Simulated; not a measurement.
# Angle-resolved view of the (210) face of CsCl-type CaCd (slab Ca6Cd5)

How far below the vacuum do the levels of the (210) face of CsCl-type CaCd (slab Ca6Cd5) lie, and where along the normal do they sit?

Main program and level: unnamed code; DFT, PBEsol, plane-wave PAW, default files, scalar-relativistic, in the first sound run; inputs show where later runs differ.

## Step 1: The starting structure

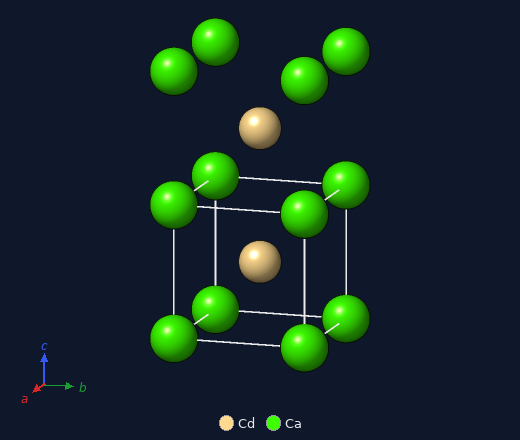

Start, viewed slightly off an axis; cadmium orange, calcium green. 1×1×2 cells are drawn. Some periodic images of atoms are drawn too.

## Step 2: The crystal that the slab is cut from

The crystal itself, as given and without relaxation, is the reference for what the surface changes.

Contents of input.yaml:

```yaml
crystal:
  lattice:
    - [3.80926031, 0.0, 0.0]
    - [0.0, 3.80926031, 0.0]
    - [0.0, 0.0, 3.80926031]
  atoms:
    - { symbol: Cd, position: [0.5, 0.5, 0.5] }
    - { symbol: Ca, position: [0.0, 0.0, 0.0] }
kpoints:
  mp_grid: { grid: [6, 6, 6] }
scf:
  occupations: { method: fermi_dirac, width: 0.05 }
  n_extra_bands: 4
hamiltonian:
  xc: pbesol
  pseudopotentials: { kind: paw }
output:
  forces: true
  stress: true
```

Started as:

```sh
$ dft run input.yaml --threads 4 --pin off --max-ram 14336MiB --backend cpu --events-out ev --progress --plain --runs-dir out
```

Numbers of over 12 decimals in the logs are rounded to 6 here.

The log of the run:

```text
scf.n_extra_bands = 4 over 15 filled bands (N_el = 30.0): the run solves 19 bands
Engine: dft, aarch64-unknown-linux-gnu
Pseudopotentials: kind: paw
Pseudopotential: Cd, paw, valence charge 20, recommended cutoff 420 eV (normal), Cd.paw
Pseudopotential: Ca, paw, valence charge 10, recommended cutoff 420 eV (normal), Ca.paw
Functional definition: PBEsol
  exchange = pbesol_x
  correlation = pbesol_c
Crystal: 2 atoms, lattice volume = 55.274 Å³
Basis set: ecut = 420 eV, 1045 PW (Γ), exchange–correlation on 54×54×54 points (8 copies of the dense FFT grid, shifted against one another)
Bands: 19, of which v1, the nominal top of the filled ones, is band 15 counted from 1 (14 counted from 0)
Symmetry: 48 space group operations
Space group: Pm-3m (ITA 221), of the structure as read, at distance tolerance 3.8e-5 Å
k-points: 20 of 216
Non-local potential: Cd, projectors of the file, l = 0: 3, l = 1: 2, l = 2: 2, l = 3: 1
Non-local potential: Ca, projectors of the file, l = 0: 3, l = 1: 2, l = 2: 2
PAW form: soft (Blöchl's): semilocal exchange-correlation on the pseudo side does not see the compensation charge
PAW frozen core: Cd, regenerated for the run's functional, and the local potential with it (the file was generated under x = pbe(κ = 0.804, μ = 0.219515), c = pbe(β = 0.066725))
PAW frozen core: Ca, regenerated for the run's functional, and the local potential with it (the file was generated under x = pbe(κ = 0.804, μ = 0.219515), c = pbe(β = 0.066725))
PAW one-centre angular grid: Cd, 590 points (default); XC on 64 Gauss nodes
PAW one-centre angular grid: Ca, 110 points (default); XC on 64 Gauss nodes
Initial density: superposition of atomic densities (neutral atoms: chi_scale 0, normalization atom), corrected by the library's trained network
Initial wavefunctions: pseudopotential atomic-orbital guess
Functional: x = pbesol(κ = 0.804, μ = 0.123457), c = pbesol(β = 0.046)
SCF iter   1: F=—  HF=-9978.485390 eV  |F-HF|=—  |Δ(HF+E_count)|=         —  Δρ=3.80e-3  dr2=6.96e-3  ethr=1.77e-3  ⟨swp⟩=6.0  Hψ=1881  notcnv=0
preconditioner: auto → Kerker (q_TF=auto, 2.464 Å⁻¹)  [metal: Δε(μ)=0.082 eV  Ē_g=13.766 eV  σ=0.050 eV  W_gap=0.34  n_scr=18 (ndim 8)  ℏωp=22.3 eV  f_vac=0.000  D(μ)=3.27/eV (n_scr^D=26)]
SCF iter   2: F=—  HF=-9978.483319 eV  |F-HF|=—  |Δ(HF+E_count)|=   2.07e-3  Δρ=1.34e-3  dr2=9.89e-4  ethr=2.32e-5  ⟨swp⟩=2.0  Hψ=762  notcnv=0
SCF iter   3: F=—  HF=-9978.482946 eV  |F-HF|=—  |Δ(HF+E_count)|=   3.73e-4  Δρ=4.07e-4  dr2=8.75e-5  ethr=3.30e-6  ⟨swp⟩=2.0  Hψ=578  notcnv=0  defer=1
SCF iter   4: F=—  HF=-9978.482899 eV  |F-HF|=—  |Δ(HF+E_count)|=   4.65e-5  Δρ=9.44e-5  dr2=4.40e-6  ethr=2.92e-7  ⟨swp⟩=2.0  Hψ=583  notcnv=0  defer=1
SCF iter   5: F=—  HF=-9978.482899 eV  |F-HF|=—  |Δ(HF+E_count)|=   3.12e-7  Δρ=2.22e-5  dr2=2.07e-7  ethr=1.47e-8  ⟨swp⟩=2.3  Hψ=517  notcnv=0  defer=1
SCF iter   6: F=-9978.482899 eV  HF=-9978.482899 eV  |F-HF|=8.75e-10  |Δ(HF+E_count)|=   8.54e-8  Δρ=4.16e-6  dr2=9.72e-9  ethr=3.33e-10  ⟨swp⟩=3.7  Hψ=1105  notcnv=0
SCF 1 converged in 6 iterations: F = -9978.482899 eV  dr2 = 9.72e-9
  greatest PAW one-centre occupation: 1.000 electrons in one spin orbital (limit 2), on the Cd atom at site 0 (counted from 0), in its partial waves of l = 0
SCF converged after 6 iterations
Free energy (F): -9978.482899 eV
Harris-Foulkes:  -9978.482899 eV  (|F-HF|=8.75e-10)
Internal energy: -9978.458827 eV  (E = F + TS)
E sigma→0 (E₀):  -9978.470863 eV
Entropy (-TS):   -0.024071 eV (-12.036 meV/atom)
Fermi energy:    9.322738 eV
--- Per-component energies (eV) ---
  E_band       = -615.897035
  E_kinetic    = 782.199356
  E_local      = -4320.785226  (includes V_loc(G=0)·N_el)
  E_nonlocal   = 98.876107
  E_hartree    = 1908.317086
  E_xc         = -311.216506
  E_vxc        = -391.258563  (∫ρ·V_xc dr)
  E_paw        = -4848.654229  (= ΣΔE_a)
  E_vpaw       = -601.567485  (= ΣTr[D̂ρ^β])
  E_aug_tail   = 0.000006  (compensation charges beyond the density's cutoff)
  E_ewald      = -3287.656177
  E_core_change = 0.460754  (= ΣΔE_core)
  E_smearing   = -0.024071  (= −TS)
  E_closure    = 0.000000  (closes the sum)
  Σ components = -9978.482899   (vs F -9978.482899, Δ=0.00e0)
--- Forces (eV/Å), atoms counted from 1 ---
  atom   1  Cd     0.00000000    -0.00000000    -0.00000000
  atom   2  Ca     0.00000000    -0.00000000     0.00000000
  max |Σ_I F_I| component: 1.35e-28 eV/Å
--- Stress (GPa, compression-positive) ---
       -0.659869      -0.000000       0.000000
       -0.000000      -0.659869       0.000000
        0.000000       0.000000      -0.659869
  P = ⅓ Tr σ = -0.6599 GPa (-6.599 kbar)
```

The job ended after 0.57 s (4 threads of Arm Neoverse V1, shared host; peak memory 0.31 GiB; 1.5 s of CPU time).

This step gave:

- free energy: -9978.4829 eV
- energy at zero smearing: -9978.4709 eV
- smearing term TS: 0.02407 eV
- Fermi energy: 9.323 eV
- symmetry operations: 48
- pressure: -0.6599 GPa

The run ends at a pressure of -0.66 GPa.

## Step 3: Relaxation

System of this step: Ca6Cd5. The cell holds 11 atoms: 6 Ca and 5 Cd. Cell: a = 3.809 Å, b = 8.518 Å, c = 21.518 Å, α = 90.0°, β = 90.0°, γ = 90.0°. It derives from CaCd. How the cell was made: not stoichiometric; both faces alike. Regions: L1, 1 atom (1 Ca); L2, 1 atom (1 Cd); L3, 1 atom (1 Ca); mid, 5 atoms (3 Cd and 2 Ca); rest, 3 atoms (2 Ca and 1 Cd). Vacuum lies along c.

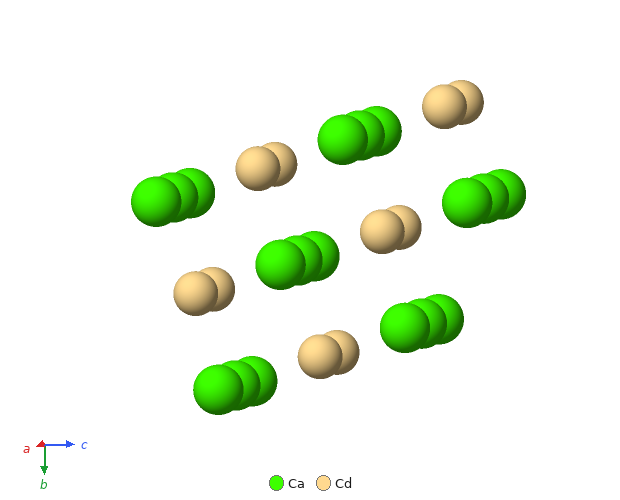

The cell of this step (calcium green, cadmium orange). 2×1×1 cells are drawn. Some periodic images of atoms are drawn too.

The cut or typed positions aren't at rest, and spectra shift with geometry, so the relaxation comes first. 5 atoms are held to stand for the bulk.

Contents of input.yaml:

```yaml
crystal:
  lattice:
    - [3.80926031, 0.0, 0.0]
    - [0.0, 8.5177649972, 0.0]
    - [0.0, 0.0, 21.5177649972]
  atoms:
    - { symbol: Ca, position: [1.0, 0.308760851, 0.697924018] }
    - { symbol: Cd, position: [0.5, 0.008760851, 0.658339214] }
    - { symbol: Ca, position: [1.0, 0.708760851, 0.618754411] }
    - { symbol: Cd, position: [0.5, 0.408760851, 0.579169607] }
    - { symbol: Ca, position: [1.0, 0.108760851, 0.539584804] }
    - { symbol: Cd, position: [0.5, 0.808760851, 0.5] }
    - { symbol: Ca, position: [1.0, 0.508760851, 0.460415196] }
    - { symbol: Cd, position: [0.5, 0.208760851, 0.420830393] }
    - { symbol: Ca, position: [1.0, 0.908760851, 0.381245589] }
    - { symbol: Cd, position: [0.5, 0.608760851, 0.341660786] }
    - { symbol: Ca, position: [1.0, 0.308760851, 0.302075982] }
kpoints:
  mp_grid: { grid: [8, 4, 1] }
scf:
  occupations: { method: fermi_dirac, width: 0.05 }
  n_extra_bands: 10
hamiltonian:
  xc: pbesol
  pseudopotentials: { kind: paw }
output:
  forces: true
  write_potential: true
  volumetric_format: []
relax:
  f_tol: 0.03
  max_steps: 45
  constraints: [{ sites: [3, 4, 5, 6, 7] }]
```

The log of the run:

```text
[...]
Crystal: 11 atoms, lattice volume = 698.174 Å³
Basis set: ecut = 420 eV, 13703 PW (Γ), exchange–correlation on 54×120×288 points (8 copies of the dense FFT grid, shifted against one another)
Bands: 90, of which v1, the nominal top of the filled ones, is band 80 counted from 1 (79 counted from 0)
Symmetry: 4 space group operations
[...]
k-points: 15 of 32
[...]
SCF iter   1: F=—  HF=-51683.540267 eV  |F-HF|=—  |Δ(HF+E_count)|=         —  Δρ=2.61e-3  dr2=2.10e-1  ethr=1.77e-3  ⟨swp⟩=12.0  Hψ=6519  notcnv=0
[...]
SCF iter   6: F=-51683.526027 eV  HF=-51683.526029 eV  |F-HF|=2.17e-6  |Δ(HF+E_count)|=   1.09e-5  Δρ=2.55e-5  dr2=8.23e-6  ethr=1.41e-8  ⟨swp⟩=13.1  Hψ=12578  notcnv=0
SCF 1 converged in 6 iterations: F = -51683.526027 eV  dr2 = 8.23e-6
[...]
relax step   1: F+E_penalty+E_count = -51683.52602661 eV  Δ(F+E_penalty+E_count) = +0.000e0 eV  max|allowed force component| = 2.900e-1 eV/Å  Δτ_max = 0.0000 Å  (6 SCF iters, dr2 threshold 2.25e-5 eV, accepted)
[...]
iter 1 solved again at ethr=8.85e-5 eV; its pass at ethr=3.10e-3 eV (dr2=1.42e-1 eV) is discarded
[...]
SCF iter   6: F=-51683.611774 eV  HF=-51683.611773 eV  |F-HF|=4.91e-7  |Δ(HF+E_count)|=   9.71e-6  Δρ=1.56e-5  dr2=5.13e-6  ethr=3.28e-9  ⟨swp⟩=10.5  Hψ=11261  notcnv=0
SCF 2 converged in 6 iterations: F = -51683.611774 eV  dr2 = 5.13e-6
relax step   2: F+E_penalty+E_count = -51683.61177350 eV  Δ(F+E_penalty+E_count) = -8.575e-2 eV  max|allowed force component| = 1.086e-1 eV/Å  Δτ_max = 0.1302 Å  (6 SCF iters, dr2 threshold 5.26e-6 eV, accepted)
SCF iter   1: F=—  HF=-51683.638792 eV  |F-HF|=—  |Δ(HF+E_count)|=         —  Δρ=1.75e-3  dr2=8.22e-2  ethr=7.26e-4  ⟨swp⟩=5.3  Hψ=3040  notcnv=0
[...]
SCF iter   8: F=-51683.627881 eV  HF=-51683.627881 eV  |F-HF|=2.72e-8  |Δ(HF+E_count)|=   3.45e-8  Δρ=2.20e-6  dr2=4.44e-8  ethr=6.25e-11  ⟨swp⟩=10.1  Hψ=9322  notcnv=0
SCF 3 converged in 8 iterations: F = -51683.627881 eV  dr2 = 4.44e-8
relax step   3: F+E_penalty+E_count = -51683.62788050 eV  Δ(F+E_penalty+E_count) = -1.611e-2 eV  max|allowed force component| = 5.226e-2 eV/Å  Δτ_max = 0.1166 Å  (8 SCF iters, accepted)
SCF iter   1: F=—  HF=-51683.630937 eV  |F-HF|=—  |Δ(HF+E_count)|=         —  Δρ=4.64e-4  dr2=6.29e-3  ethr=3.01e-5  ⟨swp⟩=3.7  Hψ=2511  notcnv=0
[...]
SCF iter   7: F=-51683.629866 eV  HF=-51683.629866 eV  |F-HF|=2.88e-9  |Δ(HF+E_count)|=   4.45e-8  Δρ=1.05e-6  dr2=1.64e-8  ethr=6.25e-11  ⟨swp⟩=10.1  Hψ=8694  notcnv=0
SCF 4 converged in 7 iterations: F = -51683.629866 eV  dr2 = 1.64e-8
relax step   4: F+E_penalty+E_count = -51683.62986595 eV  Δ(F+E_penalty+E_count) = -1.985e-3 eV  max|allowed force component| = 3.643e-3 eV/Å  Δτ_max = 0.0255 Å  (7 SCF iters, accepted)
NSCF: frozen V_eff on 15 k-points
the band table was solved once a step of the walk had ended and its energy, with any forces and stress, was formed, with the checks that follow a solve (5614 applications of the Hamiltonian). They found nothing against the state; the energy, forces and stress were not computed again (output.eigenvalues in the input reference)
WARN: The output density's exchange-correlation potential varies sharply where the density is thin. Do not read a vacuum level from v_tot or v_xc, or from such a field of the output density. On a cell that repeats whose density bears no net charge and no dipole along the vacuum's axis use v_es (v_loc + v_h of the components); under efield.dipole_correction with no amplitude use v_es + v_field, which holds any externa [...]
SCF converged after 7 iterations
Free energy (F): -51683.629866 eV
[...]
Internal energy: -51683.558776 eV  (E = F + TS)
E sigma→0 (E₀):  -51683.594321 eV
Entropy (-TS):   -0.071090 eV (-6.463 meV/atom)
Fermi energy:    2.525393 eV
[...]
--- Forces (eV/Å), atoms counted from 1 ---
  atom   1  Ca     0.00000000    -0.00071464    -0.00314149
  atom   2  Cd     0.00000000    -0.00144899    -0.00364291
  atom   3  Ca     0.00000000    -0.00170938     0.00154270
  atom   4  Cd     0.00000000     0.03382540     0.03044678
  atom   5  Ca    -0.00000000    -0.03201339    -0.21115948
  atom   6  Cd     0.00000000     0.00000000     0.00000000
  atom   7  Ca     0.00000000     0.03201339     0.21115948
  atom   8  Cd    -0.00000000    -0.03382540    -0.03044678
  atom   9  Ca    -0.00000000     0.00170938    -0.00154270
  atom  10  Cd    -0.00000000     0.00144899     0.00364291
  atom  11  Ca    -0.00000000     0.00071464     0.00314149
  max |Σ_I F_I| component: 6.94e-18 eV/Å
--- Band table (eV; the first three rows and the last of 15) ---
  k-point 0: bands = [... 76 lower, 1.1310, 1.4733, 1.9396, 2.6855, 3.1308, 3.1594, 3.5715, 3.7205, ... 6 higher]
  k-point 1: bands = [... 76 lower, 1.4739, 1.5545, 2.1863, 2.6469, 2.8757, 3.1042, 3.3626, 3.5256, ... 6 higher]
  k-point 2: bands = [... 76 lower, 1.6729, 1.9780, 2.1840, 2.4219, 2.5813, 2.9630, 3.3351, 3.4670, ... 6 higher]
  k-point 14: bands = [... 76 lower, 1.3987, 1.5895, 1.9527, 1.9925, 2.2739, 2.5904, 2.6332, 3.2710, ... 6 higher]
--- Relaxed structure (4 steps of the walk, 4 accepted, 0 SCFs on fresh bases) ---
  F+E_penalty+E_count = -51683.62986595 eV   max|allowed force component| = 3.643e-3 eV/Å
  atoms:
    - { symbol: Ca, position: [1.000000, 0.299087, 0.689672] }
    - { symbol: Cd, position: [0.500000, 0.00978387, 0.649478] }
    - { symbol: Ca, position: [1.000000, 0.707734, 0.617620] }
    - { symbol: Cd, position: [0.500000, 0.408760851, 0.579170] }
    - { symbol: Ca, position: [1.000000, 0.108760851, 0.539584804] }
    - { symbol: Cd, position: [0.500000, 0.808760851, 0.5] }
    - { symbol: Ca, position: [1.000000, 0.508760851, 0.460415] }
    - { symbol: Cd, position: [0.500000, 0.208760851, 0.420830393] }
    - { symbol: Ca, position: [1.000000, 0.909788, 0.382380] }
    - { symbol: Cd, position: [0.500000, 0.607738, 0.350522] }
    - { symbol: Ca, position: [1.000000, 0.318435, 0.310328] }
```

Run time: 61 s. Hardware: 4 threads; peak memory 1.8 GiB.

Step by step:

```
step  energy less that of the first step (eV)  largest force component (eV/Å)
   1                                   0.0000                          0.2900
   2                                  -0.0857                          0.1086
   3                                  -0.1019                          0.0523
   4                                  -0.1038                          0.0036
```

Forces are held to the 4 operations that the run works with; a distortion that breaks them can't arise in this run.

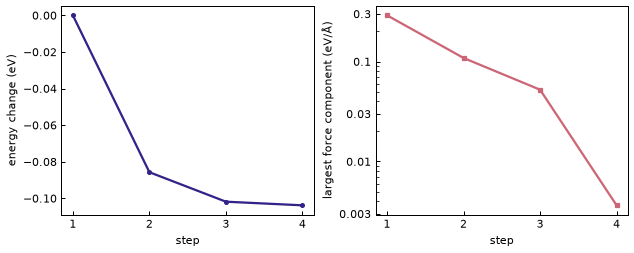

Energy and largest force along the relaxation.

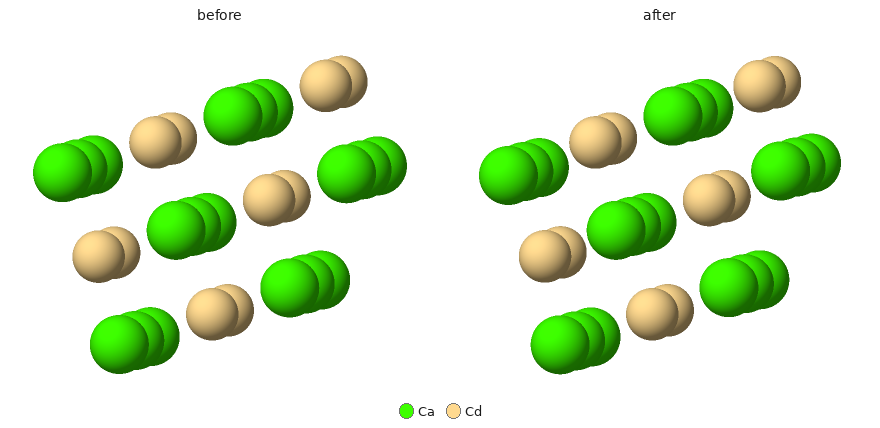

The structure before and after the relaxation, drawn at the same scale.

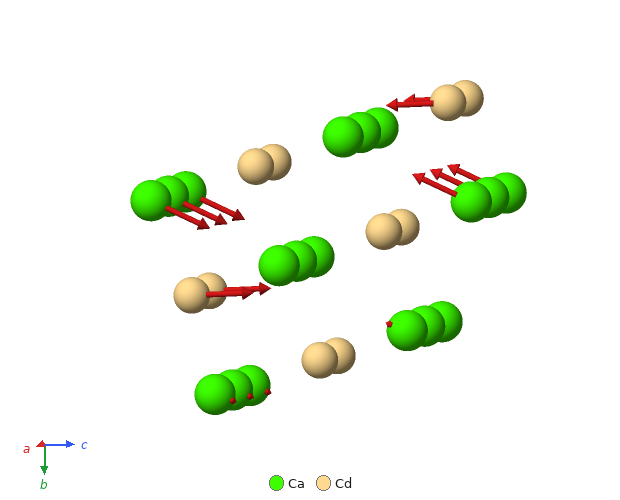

Displacements in the relaxation, exaggerated; the longest in the cell stands for 0.20 Å. 2×1×1 cells are drawn. Some periodic images of atoms are drawn too.

The atoms that moved most (Å):

| atom | dx | dy | dz | length |
| --- | --- | --- | --- | --- |
| Ca11 | 0.000 | 0.082 | 0.178 | 0.196 |
| Ca1 | 0.000 | -0.082 | -0.178 | 0.196 |
| Cd10 | 0.000 | -0.009 | 0.191 | 0.191 |
| Cd2 | 0.000 | 0.009 | -0.191 | 0.191 |
| Ca9 | 0.000 | 0.009 | 0.024 | 0.026 |
| Ca3 | 0.000 | -0.009 | -0.024 | 0.026 |

The relaxed structure:

```cif
data_structure
_symmetry_space_group_name_H-M 'P 1'
_symmetry_Int_Tables_number 1
_cell_length_a 3.8093
_cell_length_b 8.5178
_cell_length_c 21.5178
_cell_angle_alpha 90.000
_cell_angle_beta 90.000
_cell_angle_gamma 90.000
_cell_volume 698.17
loop_
_atom_site_label
_atom_site_type_symbol
_atom_site_fract_x
_atom_site_fract_y
_atom_site_fract_z
_atom_site_occupancy
Ca1 Ca 0.00000 0.29909 0.68967 1
Cd2 Cd 0.50000 0.00978 0.64948 1
Ca3 Ca 0.00000 0.70773 0.61762 1
Cd4 Cd 0.50000 0.40876 0.57917 1
Ca5 Ca 0.00000 0.10876 0.53958 1
Cd6 Cd 0.50000 0.80876 0.50000 1
Ca7 Ca 0.00000 0.50876 0.46042 1
Cd8 Cd 0.50000 0.20876 0.42083 1
Ca9 Ca 0.00000 0.90979 0.38238 1
Cd10 Cd 0.50000 0.60774 0.35052 1
Ca11 Ca 0.00000 0.31843 0.31033 1
```

This step gave:

```
free energy               : -51683.6299 eV
energy at zero smearing   : -51683.5943 eV
smearing term TS          : 0.07109 eV
Fermi energy              : 2.525 eV
symmetry operations       : 4
work function, upper face : 2.874 eV
work function, lower face : 2.874 eV
```

The relaxation ends 9.4 meV an atom lower, with a largest force component of 0.0036 eV/Å on the free atoms.

[end of part 1 of 3]

[Logs are printed without paths, hosts, clocks, repeated set-up lines and the standing remarks that a program may print on its own settings, such as how far it seeks lower states.]

[Hosts, paths, dates, database ids (printed as entryN), source tags and the programs' standing remarks are cut or masked in the printed files.]

[Maps of the electrostatic potential energy from the program leave out the sawtooth potential of an applied field or a dipole correction, so their vacuum need not be flat; work functions include it.]
